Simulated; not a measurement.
Input of the run:

```
crystal:
  lattice:
    - [2.8721790376, 0.0, 0.0]
    - [0.0, 4.887976389, 0.0]
    - [0.0, 0.0, 23.8]
  atoms:
    - { symbol: Zr, position: [0.5, 0.5, 0.2941176471] }
    - { symbol: Au, position: [0.0, 0.0, 0.2941176471] }
  periodic: [true, true, false]
basis:
  ecutwfc: 420
kpoints:
  mp_grid: { grid: [18, 12, 1] }
  band_path:
    path:
      - [0.0, 0.0, 0.0]
      - [0.5, 0.0, 0.0]
      - [0.5, 0.5, 0.0]
      - [0.0, 0.5, 0.0]
      - [0.0, 0.0, 0.0]
    npoints: 14
hamiltonian:
  xc: pbe
scf:
  occupations: { method: gaussian, width: 0.1 }
  n_extra_bands: 6
output:
  forces: true
  stress: true
  eigenvalues: true
  populations: true
  dos: { projected: true, de: 0.02, nscf_kmesh: { grid: [22, 15, 1] } }
  bader: true
  write_density: true
  write_potential: true
  elf: true
  volumetric_format: npy
```

Launched with:
```bash
dft run input.yaml --threads 1 --pin off --max-ram 2048MiB --backend cpu --events-out ev --progress --plain --runs-dir out
```

What will the band structure and density of states look like? The path is Γ–X–S–Y–Γ.

A metal: 3 bands cross the Fermi level along this path. Bands cross the Fermi level on every line of the path. At Y the nearest levels lie 0.32 eV below and 0.27 eV above the Fermi level. The density of states at the Fermi level is about 3.1 per eV and cell (mean within 0.25 eV), or 1.5 per atom.

The structure is an invented one, so it need not be a known or stable phase. Spin-orbit coupling is left out, which matters for Au. The run has no spin polarisation, and a density of states this high at the Fermi level may favour a magnetic state.

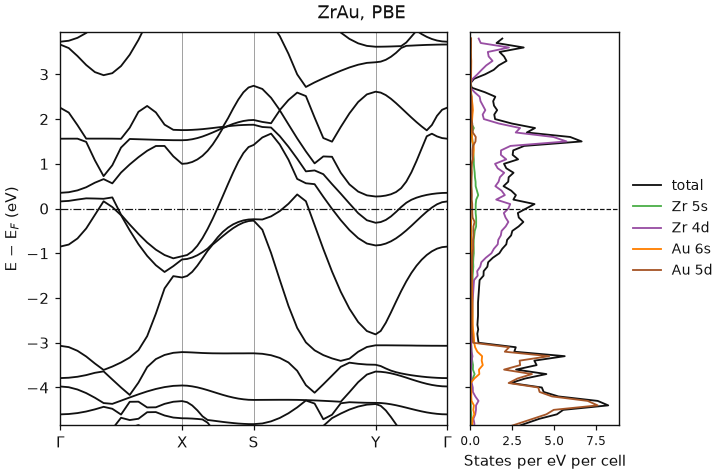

Band structure and density of states. Energies are counted from the Fermi level. The partial curves are projected on Löwdin-orthogonalised atomic shells.

Cost: the PBE single point behind this (2 atoms in its input) took 1.9 min of wall time on one thread of Arm Neoverse V1, with a peak memory of 0.85 GiB. The host was shared, and the program was a development build.
